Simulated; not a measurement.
# Valence photoemission of RbScS₂: which shell makes which peak

RbScS₂ in the trigonal space group R3̄m, a = 3.830 Å and c = 22.656 Å. Computed with LDA (a plane-wave cutoff of 420 eV and 8 × 8 × 8 k-points); the density of states was taken on 14 × 14 × 14 k-points. Each shell's density of states is weighted with its atomic cross section and its angular factor (unpolarised light, analyser at 60°) and broadened (Gaussian of 0.6 eV, Lorentzian of 0.2 eV growing by 0.08 eV per eV of depth).

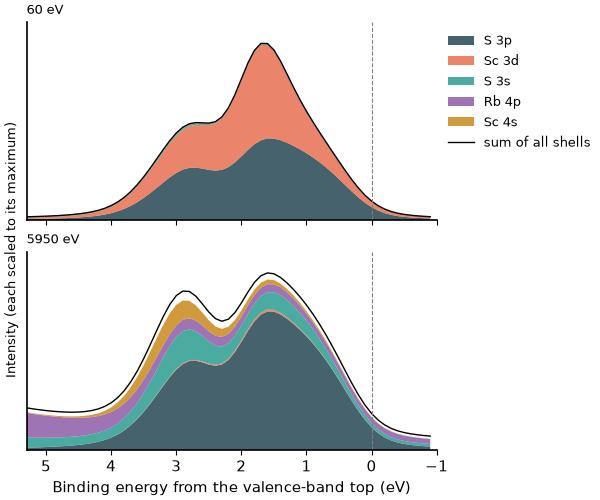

At 60 eV the plotted intensity is a mix of S 3p (53 %) and Sc 3d (45 %). At 5950 eV the plotted intensity is mostly S 3p (60 %) with S 3s (15 %) and Rb 4p (12 %). The share of S 3s grows the most on going to the higher photon energy. Between 60 and 5950 eV the cross section per electron falls by a factor of 5.8 × 10⁶ for Sc 3d and of 73000 for S 3p. Other strong lines lie outside the plot: Rb 4p at 10.3 eV (with 5950 eV photons) and Rb 4s at 26.4 eV (with 5950 eV photons). With the lifetime broadening chosen here, their tails reach into the plot and count in the shares. Deeper filled states (mostly S 3s, near 11.6 eV) aren't shown.

The levels are Kohn–Sham ones, so measured peaks can lie elsewhere, and satellites and background are missing.

Run time: 17 s on 2 threads of Arm Neoverse V2, shared host (SCF, bands and DOS, LDA, RbScS2, 4 atoms, k-mesh 8×8×8, cutoff 420 eV, dense mesh 14×14×14).
